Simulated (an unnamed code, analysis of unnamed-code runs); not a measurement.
## V_C in SiC (F-43m), charge 0

Wanted: the geometry of V_C at charge 0 in SiC (F-43m), and the states that it brings. We take a cell of 54 host atoms with 1 C taken out.

Program: the unnamed code. Level of theory: plane-wave PAW DFT, PBE; relaxation and single points of a defect supercell. Results are calculated unless marked as measured.

### 1. The starting structure

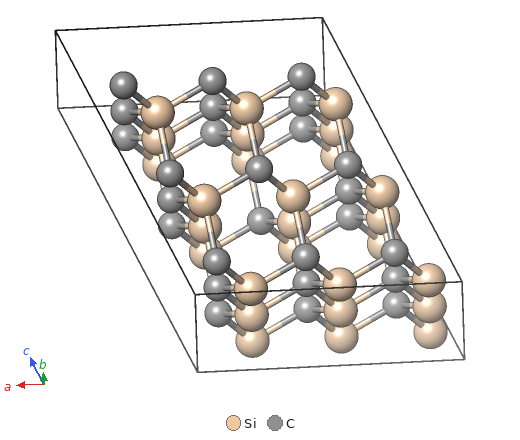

The starting structure, seen from a free direction (silicon light orange, carbon grey).

The cell holds 53 atoms: 27 Si and 26 C. Cell: a = 9.290 Å, b = 9.290 Å, c = 9.290 Å, α = 60.0°, β = 60.0°, γ = 60.0°. It derives from SiC (space group F-43m). Nearest the centre at fractional (0.417, 0.417, 0.417): Si32 at 1.90 Å, Si28 at 1.90 Å, Si27 at 1.90 Å, Si44 at 1.90 Å, C24 at 3.10 Å, C16 at 3.10 Å, C10 at 3.10 Å, C12 at 3.10 Å.

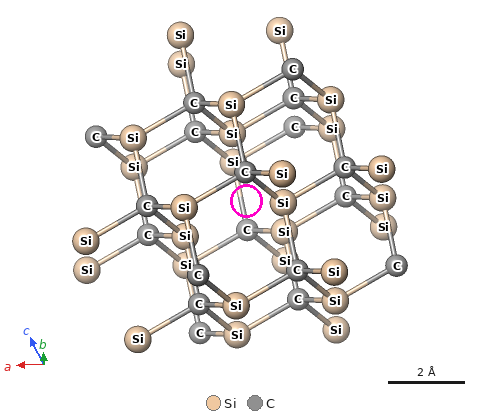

The atoms within 5 Å of the centre. A ring marks the centre wherever it is empty.

Known beforehand: the electronic dielectric constant, 7.06, and the static one, 10.43, computed on the host (DFPT, PBEsol, on the r2SCAN cell), and a cell off the functional's own equilibrium shifts the ionic part.

The cell's shortest repeat is 9.3 Å.

### 2. Relaxation, PBE

Each atom starts 0.05 Å or so off its site in a random direction: a symmetric start keeps its symmetry, and would miss off-centre moves and Jahn–Teller distortions. Forces are taken at the zone centre alone.

The input, q0.relax_smeared/input.yaml:

```yaml
crystal:
  lattice:
    - [0.0, 6.56908479, 6.56908479]
    - [6.56908479, 0.0, 6.56908479]
    - [6.56908479, 6.56908479, 0.0]
  atoms:
    - { symbol: Si, position: [0.0, 0.0, 0.0] }
    - { symbol: C, position: [0.08333333, 0.08333333, 0.08333333] }
    - { symbol: Si, position: [0.0, 0.0, 0.33333333] }
    - { symbol: C, position: [0.08333333, 0.08333333, 0.41666667] }
    - { symbol: Si, position: [0.0, 0.0, 0.66666667] }
    - { symbol: C, position: [0.08333333, 0.08333333, 0.75] }
    - { symbol: Si, position: [0.0, 0.33333333, 0.0] }
    - { symbol: C, position: [0.08333333, 0.41666667, 0.08333333] }
    - { symbol: Si, position: [0.0, 0.33333333, 0.33333333] }
    - { symbol: C, position: [0.08333333, 0.41666667, 0.41666667] }
    - { symbol: Si, position: [0.0, 0.33333333, 0.66666667] }
    - { symbol: C, position: [0.08333333, 0.41666667, 0.75] }
    - { symbol: Si, position: [0.0, 0.66666667, 0.0] }
    - { symbol: C, position: [0.08333333, 0.75, 0.08333333] }
    - { symbol: Si, position: [0.0, 0.66666667, 0.33333333] }
    - { symbol: C, position: [0.08333333, 0.75, 0.41666667] }
    - { symbol: Si, position: [0.0, 0.66666667, 0.66666667] }
    - { symbol: C, position: [0.08333333, 0.75, 0.75] }
    - { symbol: Si, position: [0.33333333, 0.0, 0.0] }
    - { symbol: C, position: [0.41666667, 0.08333333, 0.08333333] }
    - { symbol: Si, position: [0.33333333, 0.0, 0.33333333] }
    - { symbol: C, position: [0.41666667, 0.08333333, 0.41666667] }
    - { symbol: Si, position: [0.33333333, 0.0, 0.66666667] }
    - { symbol: C, position: [0.41666667, 0.08333333, 0.75] }
    - { symbol: Si, position: [0.33333333, 0.33333333, 0.0] }
    - { symbol: C, position: [0.41666667, 0.41666667, 0.08333333] }
    - { symbol: Si, position: [0.33333333, 0.33333333, 0.33333333] }
    - { symbol: Si, position: [0.33333333, 0.33333333, 0.66666667] }
    - { symbol: C, position: [0.41666667, 0.41666667, 0.75] }
    - { symbol: Si, position: [0.33333333, 0.66666667, 0.0] }
    - { symbol: C, position: [0.41666667, 0.75, 0.08333333] }
    - { symbol: Si, position: [0.33333333, 0.66666667, 0.33333333] }
    - { symbol: C, position: [0.41666667, 0.75, 0.41666667] }
    - { symbol: Si, position: [0.33333333, 0.66666667, 0.66666667] }
    - { symbol: C, position: [0.41666667, 0.75, 0.75] }
    - { symbol: Si, position: [0.66666667, 0.0, 0.0] }
    - { symbol: C, position: [0.75, 0.08333333, 0.08333333] }
    - { symbol: Si, position: [0.66666667, 0.0, 0.33333333] }
    - { symbol: C, position: [0.75, 0.08333333, 0.41666667] }
    - { symbol: Si, position: [0.66666667, 0.0, 0.66666667] }
    - { symbol: C, position: [0.75, 0.08333333, 0.75] }
    - { symbol: Si, position: [0.66666667, 0.33333333, 0.0] }
    - { symbol: C, position: [0.75, 0.41666667, 0.08333333] }
    - { symbol: Si, position: [0.66666667, 0.33333333, 0.33333333] }
    - { symbol: C, position: [0.75, 0.41666667, 0.41666667] }
    - { symbol: Si, position: [0.66666667, 0.33333333, 0.66666667] }
    - { symbol: C, position: [0.75, 0.41666667, 0.75] }
    - { symbol: Si, position: [0.66666667, 0.66666667, 0.0] }
    - { symbol: C, position: [0.75, 0.75, 0.08333333] }
    - { symbol: Si, position: [0.66666667, 0.66666667, 0.33333333] }
    - { symbol: C, position: [0.75, 0.75, 0.41666667] }
    - { symbol: Si, position: [0.66666667, 0.66666667, 0.66666667] }
    - { symbol: C, position: [0.75, 0.75, 0.75] }
  host:
    repeats: [3, 3, 3]
    atoms:
      - { symbol: Si, position: [0.0, 0.0, 0.0] }
      - { symbol: C, position: [0.25, 0.25, 0.25] }
basis:
  ecutwfc: 420
  xc_grid: 2
hamiltonian:
  xc: pbe
  pseudopotentials: { kind: paw, paw: { folder: soft_1 } }
kpoints:
  mp_grid: { grid: [1, 1, 1] }
scf:
  occupations: { method: fermi_dirac, width: 0.01 }
  max_iter: 100
output:
  forces: true
  charged_corrections:
    epsilon: 7.06
    static_epsilon: 10.43
    defect_position: [0.416667, 0.416667, 0.416667]
relax:
  f_tol: 0.01
  max_steps: 80
  random_displacement: { amplitude: 0.05, seed: 210 }
checkpoint:
  write: "../q0.relax_smeared.run"
  compress: false
  write_wavefunctions: true
  write_every: 100000
```

Started as:

```sh
$ dft run input.yaml --threads 4 --pin off --max-ram 7536MiB --backend cpu --events-out ev --progress --plain --runs-dir out
```

Numbers of over 12 decimals in the logs are rounded to 6 here.

Log:

```text
[... repeated set-up lines and file paths are left out, and long positions are rounded to six places ...]
Engine: dft, aarch64-unknown-linux-gnu
Pseudopotentials: kind: paw
Pseudopotential: Si, paw, valence charge 4, recommended cutoff 420 eV (normal), soft_1/Si.paw
Pseudopotential: C, paw, valence charge 4, recommended cutoff 420 eV (normal), soft_1/C.paw
Functional definition: PBE
  parameter kappa = 0.804
  parameter beta = 0.066725
  exchange = pbe_x(kappa = kappa, mu = beta*pi^2/3)
  correlation = pbe_c(beta = beta)
Crystal: 53 atoms, lattice volume = 566.950 Å³
Basis set: ecut = 420 eV, 11017 PW (Γ), exchange–correlation on 128×128×128 points (8 copies of the dense FFT grid, shifted against one another)
Bands: 159, of which v1, the nominal top of the filled ones, is band 106 counted from 1 (105 counted from 0)
Symmetry: 1 space group operations
k-points: 1
Non-local potential: Si, projectors of the file, l = 0: 2, l = 1: 2, l = 2: 1
Non-local potential: C, projectors of the file, l = 0: 2, l = 1: 2, l = 2: 1
PAW form: soft (Blöchl's): semilocal exchange-correlation on the pseudo side does not see the compensation charge
PAW one-centre angular grid: Si, 110 points (default); XC on 64 Gauss nodes
PAW one-centre angular grid: C, 110 points (default); XC on 64 Gauss nodes
Initial density: superposition of atomic densities (chi_scale 0.1, normalization cell, long waves kept (reshape's long-wave potential 0.09 eV rms))
Initial wavefunctions: pseudopotential atomic-orbital guess
Functional: x = pbe(κ = 0.804, μ = 0.219515), c = pbe(β = 0.066725)
SCF iter   1: F=—  HF=-23726.806230 eV  |F-HF|=—  |Δ(HF+E_count)|=         —  Δρ=1.40e-1  dr2=1.40e2  ethr=3.10e-3  ⟨swp⟩=6.0  Hψ=726  notcnv=0  defer=21
preconditioner: auto → Resta (q_TF=auto, 2.316 Å⁻¹)  ε∞=4.5  [insulator: Δε(μ)=0.132 eV  Ē_g=12.219 eV  σ=0.010 eV  W_gap=1.00  n_scr=112 (ndim 8)  ℏωp=22.7 eV  f_vac=0.000  D(μ)=0.53/eV (n_scr^D=0)  ε∞_Penn≈4.5]
SCF iter   2: F=—  HF=-23687.937247 eV  |F-HF|=—  |Δ(HF+E_count)|=    3.89e1  Δρ=5.38e-2  dr2=1.85e1  ethr=3.10e-3  ⟨swp⟩=4.0  Hψ=304  notcnv=0  defer=45
SCF iter   3: F=—  HF=-23683.880499 eV  |F-HF|=—  |Δ(HF+E_count)|=    4.06e0  Δρ=1.97e-2  dr2=2.32e0  ethr=3.10e-3  ⟨swp⟩=3.0  Hψ=295  notcnv=0  defer=45
SCF iter   4: F=—  HF=-23683.577836 eV  |F-HF|=—  |Δ(HF+E_count)|=   3.03e-1  Δρ=7.70e-3  dr2=3.68e-1  ethr=1.10e-3  ⟨swp⟩=2.0  Hψ=153  notcnv=0  defer=45
SCF iter   5: F=—  HF=-23683.613569 eV  |F-HF|=—  |Δ(HF+E_count)|=   3.57e-2  Δρ=5.76e-3  dr2=3.37e-1  ethr=1.74e-4  ⟨swp⟩=5.0  Hψ=204  notcnv=0  defer=42
SCF iter   6: F=—  HF=-23683.605862 eV  |F-HF|=—  |Δ(HF+E_count)|=   7.71e-3  Δρ=1.67e-3  dr2=2.90e-2  ethr=1.59e-4  ⟨swp⟩=1.0  Hψ=117  notcnv=0  defer=42
SCF iter   7: F=—  HF=-23683.610231 eV  |F-HF|=—  |Δ(HF+E_count)|=   4.37e-3  Δρ=1.60e-3  dr2=2.56e-2  ethr=1.37e-5  ⟨swp⟩=2.0  Hψ=129  notcnv=0  defer=42
SCF iter   8: F=—  HF=-23683.609686 eV  |F-HF|=—  |Δ(HF+E_count)|=   5.44e-4  Δρ=5.28e-4  dr2=3.56e-3  ethr=1.21e-5  ⟨swp⟩=2.0  Hψ=118  notcnv=0  defer=42
SCF iter   9: F=—  HF=-23683.609636 eV  |F-HF|=—  |Δ(HF+E_count)|=   5.08e-5  Δρ=4.07e-4  dr2=2.04e-3  ethr=1.68e-6  ⟨swp⟩=2.0  Hψ=155  notcnv=0  defer=42
SCF iter  10: F=—  HF=-23683.609910 eV  |F-HF|=—  |Δ(HF+E_count)|=   2.75e-4  Δρ=1.99e-4  dr2=5.05e-4  ethr=9.65e-7  ⟨swp⟩=1.0  Hψ=159  notcnv=0  defer=42
SCF iter  11: F=—  HF=-23683.609888 eV  |F-HF|=—  |Δ(HF+E_count)|=   2.21e-5  Δρ=3.71e-5  dr2=1.32e-5  ethr=2.38e-7  ⟨swp⟩=1.0  Hψ=117  notcnv=0  defer=42
SCF iter  12: F=—  HF=-23683.609888 eV  |F-HF|=—  |Δ(HF+E_count)|=   6.88e-7  Δρ=2.20e-5  dr2=7.15e-6  ethr=6.23e-9  ⟨swp⟩=2.0  Hψ=128  notcnv=0  defer=42
SCF iter  13: F=-23683.609886 eV  HF=-23683.609887 eV  |F-HF|=1.44e-6  |Δ(HF+E_count)|=   1.51e-7  Δρ=1.23e-5  dr2=2.02e-6  ethr=1.18e-9  ⟨swp⟩=4.0  Hψ=468  notcnv=0
SCF 1 converged in 13 iterations: F = -23683.609886 eV  dr2 = 2.02e-6
  greatest PAW one-centre occupation: 0.639 electrons in one spin orbital (limit 2), on the C atom at site 21 (counted from 0), in its partial waves of l = 0
relax step   1: F+E_penalty+E_count = -23683.60988604 eV  Δ(F+E_penalty+E_count) = +0.000e0 eV  max|allowed force component| = 1.900e0 eV/Å  Δτ_max = 0.0000 Å  (13 SCF iters, dr2 threshold 2.50e-6 eV, accepted)
[... the SCF cycles and remarks between the steps are left out from here to the last step ...]
relax step   2: F+E_penalty+E_count = -23684.96617731 eV  Δ(F+E_penalty+E_count) = -1.356e0 eV  max|allowed force component| = 1.183e0 eV/Å  Δτ_max = 0.0948 Å  (7 SCF iters, dr2 threshold 1.00e-4 eV, accepted)
relax step   3: F+E_penalty+E_count = -23685.52007945 eV  Δ(F+E_penalty+E_count) = -5.539e-1 eV  max|allowed force component| = 5.379e-1 eV/Å  Δτ_max = 0.1126 Å  (5 SCF iters, dr2 threshold 8.74e-5 eV, accepted)
relax step   4: F+E_penalty+E_count = -23685.65616657 eV  Δ(F+E_penalty+E_count) = -1.361e-1 eV  max|allowed force component| = 2.733e-1 eV/Å  Δτ_max = 0.0542 Å  (5 SCF iters, dr2 threshold 5.98e-5 eV, accepted)
relax step   5: F+E_penalty+E_count = -23685.68092675 eV  Δ(F+E_penalty+E_count) = -2.476e-2 eV  max|allowed force component| = 1.052e-1 eV/Å  Δτ_max = 0.0163 Å  (4 SCF iters, dr2 threshold 1.55e-5 eV, accepted)
relax step   6: F+E_penalty+E_count = -23685.68628923 eV  Δ(F+E_penalty+E_count) = -5.362e-3 eV  max|allowed force component| = 6.247e-2 eV/Å  Δτ_max = 0.0121 Å  (5 SCF iters, dr2 threshold 1.64e-6 eV, accepted)
relax step   7: F+E_penalty+E_count = -23685.68985303 eV  Δ(F+E_penalty+E_count) = -3.564e-3 eV  max|allowed force component| = 5.135e-2 eV/Å  Δτ_max = 0.0138 Å  (6 SCF iters, dr2 threshold 5.78e-7 eV, accepted)
relax step   8: F+E_penalty+E_count = -23685.69191211 eV  Δ(F+E_penalty+E_count) = -2.059e-3 eV  max|allowed force component| = 3.212e-2 eV/Å  Δτ_max = 0.0173 Å  (5 SCF iters, dr2 threshold 9.30e-7 eV, accepted)
relax step   9: F+E_penalty+E_count = -23685.69263598 eV  Δ(F+E_penalty+E_count) = -7.239e-4 eV  max|allowed force component| = 2.899e-2 eV/Å  Δτ_max = 0.0086 Å  (5 SCF iters, dr2 threshold 4.03e-7 eV, accepted)
relax step  10: F+E_penalty+E_count = -23685.69228703 eV  Δ(F+E_penalty+E_count) = +3.489e-4 eV  max|allowed force component| = 5.511e-2 eV/Å  Δτ_max = 0.0076 Å  (5 SCF iters, dr2 threshold 3.29e-7 eV, rejected (line search))
relax step  11: F+E_penalty+E_count = -23685.69272485 eV  Δ(F+E_penalty+E_count) = -8.888e-5 eV  max|allowed force component| = 1.897e-2 eV/Å  Δτ_max = 0.0032 Å  (5 SCF iters, accepted)
relax step  12: F+E_penalty+E_count = -23685.69277635 eV  Δ(F+E_penalty+E_count) = -5.150e-5 eV  max|allowed force component| = 5.559e-3 eV/Å  Δτ_max = 0.0014 Å  (4 SCF iters, dr2 threshold 1.54e-7 eV, accepted)
iter 1 solved again at ethr=2.34e-11 eV; its pass at ethr=3.10e-3 eV (dr2=4.97e-8 eV) is discarded
SCF iter   1: F=—  HF=-23685.692796 eV  |F-HF|=—  |Δ(HF+E_count)|=         —  Δρ=3.20e-6  dr2=4.98e-8  ethr=2.34e-11  ⟨swp⟩=1.0  Hψ=442  notcnv=0  defer=45
SCF iter   2: F=-23685.692776 eV  HF=-23685.692776 eV  |F-HF|=1.50e-9  |Δ(HF+E_count)|=   1.92e-5  Δρ=1.75e-6  dr2=1.72e-8  ethr=2.34e-11  ⟨swp⟩=5.0  Hψ=525  notcnv=0
SCF 13 converged in 2 iterations: F = -23685.692776 eV  dr2 = 1.72e-8
relax step  13: F+E_penalty+E_count = -23685.69277636 eV  Δ(F+E_penalty+E_count) = -7.243e-9 eV  max|allowed force component| = 5.545e-3 eV/Å  Δτ_max = 0.0000 Å  (2 SCF iters, accepted)
NSCF: frozen V_eff on 1 k-points
the band table was solved once a step of the walk had ended and its energy, with any forces and stress, was formed, with the checks that follow a solve (851 applications of the Hamiltonian). They found nothing against the state; [...]
SCF converged after 2 iterations
Free energy (F): -23685.692776 eV
Harris-Foulkes:  -23685.692776 eV  (|F-HF|=1.50e-9)
Internal energy: -23685.692776 eV  (E = F + TS)
E sigma→0 (E₀):  -23685.692776 eV
Fermi energy:    11.300297 eV
--- Per-component energies (eV) ---
  E_band       = 741.839893
  E_kinetic    = 3525.976115
  E_local      = -2692.221818  (includes V_loc(G=0)·N_el)
  E_nonlocal   = 1179.486516
  E_hartree    = 919.870335
  E_xc         = -2794.515271
  E_vxc        = -2862.267118  (∫ρ·V_xc dr)
  E_paw        = -16416.767235  (= ΣΔE_a)
  E_vpaw       = -248.875689  (= ΣTr[D̂ρ^β])
  E_aug_tail   = 0.001383  (compensation charges beyond the density's cutoff)
  E_ewald      = -7407.522801
  E_smearing   = -0.000000  (= −TS)
  E_closure    = 0.000000  (closes the sum)
  Σ components = -23685.692776   (vs F -23685.692776, Δ=0.00e0)
--- Forces (eV/Å), atoms counted from 1 ---
  atom   1  Si     0.00094997     0.00057753     0.00289309
  atom   2  C      0.00023582    -0.00021449    -0.00084119
  [... 7 atoms left out ...]
  atom  10  C     -0.00000440     0.00128956    -0.00076861
  [... 1 atom left out ...]
  atom  12  C     -0.00030706    -0.00024389    -0.00145353
  [... 3 atoms left out ...]
  atom  16  C      0.00138794    -0.00118885     0.00032129
  [... 7 atoms left out ...]
  atom  24  C     -0.00069257    -0.00133074    -0.00057908
  [... 2 atoms left out ...]
  atom  27  Si    -0.00001349    -0.00046774    -0.00361539
  atom  28  Si     0.00006585     0.00019682    -0.00234391
  atom  29  C      0.00000290    -0.00069811     0.00014795
  [... 1 atom left out ...]
  atom  31  C     -0.00000331    -0.00013003    -0.00040721
  atom  32  Si    -0.00554527    -0.00205612     0.00253837
  [... 11 atoms left out ...]
  atom  44  Si     0.00459802     0.00159257     0.00114373
  [... 9 atoms left out ...]
  max |Σ_I F_I| component: 1.17e-5 eV/Å
--- Band table (eV) ---
  k-point 0: bands = ["-6.0097", "-4.1033", "-4.0861", "-4.0726", [... 151 left out ...] "16.9256", "16.9322", "16.9957", "17.0220"]
--- Relaxed structure (13 steps of the walk, 12 accepted, 0 SCFs on fresh bases) ---
  F+E_penalty+E_count = -23685.69277636 eV   max|allowed force component| = 5.545e-3 eV/Å
  atoms:
    - { symbol: Si, position: [-0.001206, -0.001708, 0.001210] }
    - { symbol: C, position: [0.082318, 0.081818, 0.083789] }
    [... 7 atoms left out ...]
    - { symbol: C, position: [0.080206, 0.416000, 0.418212] }
    [... 1 atom left out ...]
    - { symbol: C, position: [0.080215, 0.415994, 0.751674] }
    [... 3 atoms left out ...]
    - { symbol: C, position: [0.095638, 0.741677, 0.414395] }
    [... 7 atoms left out ...]
    - { symbol: C, position: [0.416492, 0.079709, 0.751685] }
    [... 2 atoms left out ...]
    - { symbol: Si, position: [0.326377, 0.325886, 0.338931] }
    - { symbol: Si, position: [0.326377, 0.325873, 0.674916] }
    - { symbol: C, position: [0.415903, 0.415405, 0.747265] }
    [... 1 atom left out ...]
    - { symbol: C, position: [0.417660, 0.751205, 0.075673] }
    - { symbol: Si, position: [0.369621, 0.653579, 0.321479] }
    [... 11 atoms left out ...]
    - { symbol: Si, position: [0.654075, 0.369135, 0.321424] }
    [... 9 atoms left out ...]
```

Elapsed: 21 s, on 4 threads of Arm Neoverse V2, shared host; peak memory 0.63 GiB.

The steps of the relaxation:

| step | energy less that of the first step (eV) | largest force component (eV/Å) |
| --- | --- | --- |
| 1 | 0.0000 | 1.8999 |
| 2 | -1.3563 | 1.1827 |
| 3 | -1.9102 | 0.5379 |
| 4 | -2.0463 | 0.2733 |
| 5 | -2.0710 | 0.1052 |
| 6 | -2.0764 | 0.0625 |
| 7 | -2.0800 | 0.0513 |
| 8 | -2.0820 | 0.0321 |
| 9 | -2.0828 | 0.0290 |
| 10 | -2.0824 | 0.0551 |
| 11 | -2.0828 | 0.0190 |
| 12 | -2.0829 | 0.0056 |
| 13 | -2.0829 | 0.0055 |

Relaxation step 10 was tried and not accepted.

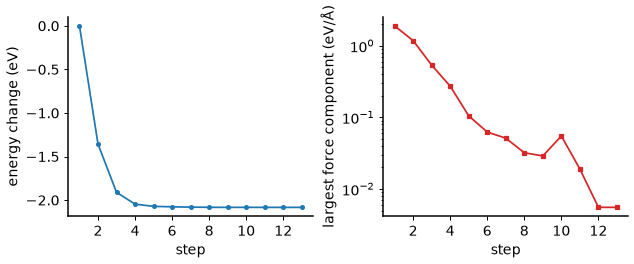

Energy and largest force along the relaxation.

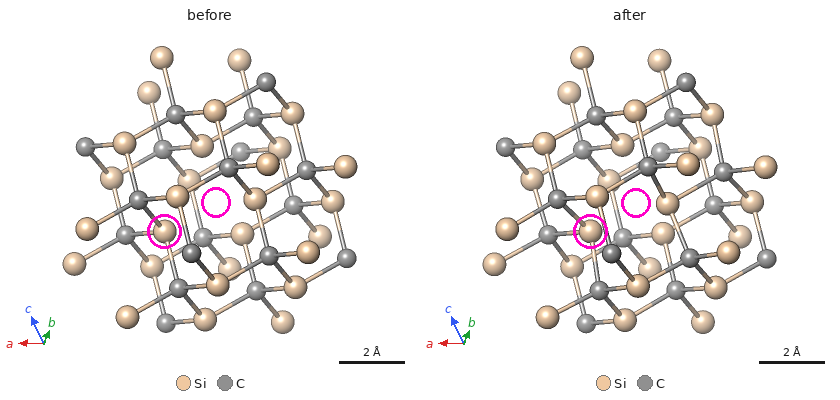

Before and after: the atoms that start within 5 Å of the centre. Si44, which moves most, is ringed if it is among them. A ring with no atom in it marks the empty centre.

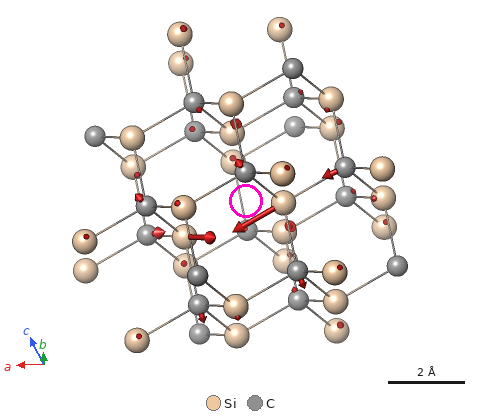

Displacements in the relaxation from the typed sites near the centre, exaggerated, the mean shift taken out; the longest in the cell stands for 0.28 Å. A ring marks the centre wherever it is empty.

The atoms that moved most (Å, from the sites as typed, ahead of the random displacement, the mean shift of all atoms taken out):

| atom | dx | dy | dz | length |
| --- | --- | --- | --- | --- |
| Si44 | 0.160 | -0.161 | 0.157 | 0.276 |
| Si32 | -0.160 | 0.161 | 0.157 | 0.276 |
| C16 | -0.066 | 0.066 | 0.031 | 0.099 |
| C39 | 0.066 | -0.066 | 0.031 | 0.098 |
| Si28 | 0.009 | 0.009 | -0.090 | 0.091 |
| Si27 | -0.009 | -0.009 | -0.090 | 0.090 |
| C33 | 0.044 | 0.039 | 0.020 | 0.062 |
| C43 | -0.044 | -0.039 | 0.020 | 0.062 |

The largest force component ends at 0.0055 eV/Å, within the tolerance of 0.01 eV/Å. The energy fell by 2.08 eV, counted from the randomly displaced start.

The atoms nearest to the centre after the run:

| atom | distance (Å) |
| --- | --- |
| Si32 | 1.815 |
| Si44 | 1.819 |
| Si28 | 1.960 |
| Si27 | 1.964 |
| C16 | 3.001 |
| C39 | 3.006 |
| C29 | 3.062 |
| C26 | 3.067 |
| C12 | 3.119 |
| C24 | 3.121 |
| C10 | 3.122 |
| C22 | 3.124 |

[end of part 1 of 2]

[Logs are printed without paths, hosts, clocks, repeated set-up lines and the standing remarks that a program may print on its own settings, such as how far it seeks lower states.]

[Hosts, paths, dates, database ids (printed as entryN), source tags and the programs' standing remarks are cut or masked in the printed files.]

[A defect's name tells the site on which it was built; relaxed atoms can leave that site.]

[For some hosts the program warned that the k-mesh of the response run may be too coarse for force constants and the static dielectric constant; such warnings are not shown here.]
